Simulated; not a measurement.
# HfO₂: Seebeck coefficient, conductivity and power factor with electrons

HfO₂, monoclinic, space group P2₁/c (No. 14), a = 5.097 Å, b = 5.177 Å, c = 5.271 Å and β = 99.6°, at 600 K. Bands from the unnamed code (r²SCAN, 6 × 6 × 6 k-points) were interpolated to a fine mesh. Transport follows from them with one relaxation time τ for all states and with bands that stay as they are when carriers are added. The cell was relaxed with PBEsol.

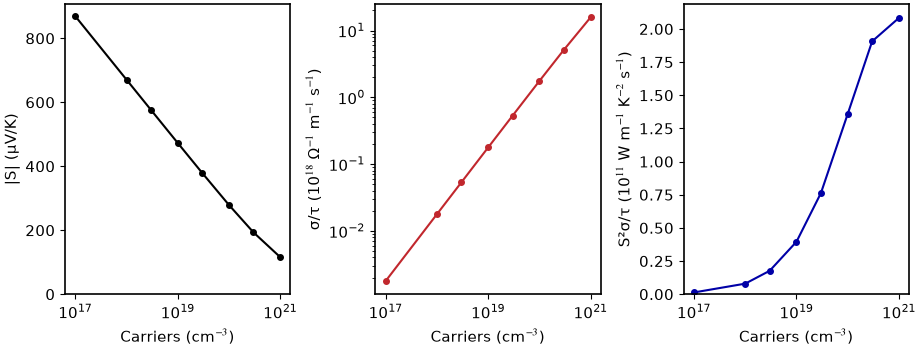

More electrons conduct better but lower |S|; S²σ weighs the two. Here S²σ/τ still rises at 10²¹ cm⁻³, the heaviest doping shown, where |S| is 116 µV/K. To turn this into a power factor one needs τ, which these bands don't give: with τ = 10 fs it would be 21 µW cm⁻¹ K⁻². A crystal with so wide a gap can hardly be doped like this; the curves show what its bands alone would give. The runs have no spin–orbit coupling.

Unless a measurement is named, the values are calculated.

Measured cost of this study's runs, whether or not they are used above (unnamed code, r2SCAN, HfO2, 12 atoms, k-mesh 4×4×4, cutoff 600 eV), all on 4 threads of Arm Neoverse V1, shared host:

| run | dense mesh | runs | wall time |
| --- | --- | --- | --- |
| SCF | – | 1 | 31 s |
| SCF, dense-mesh levels and bands, from a saved state | 6×6×6 | 1 | 64 s |
| SCF and states at listed k-points, from a saved state | – | 3 | 23 to 84 s each |

Each time is that of one step. Some steps read the files of earlier runs, which need not all be listed here.
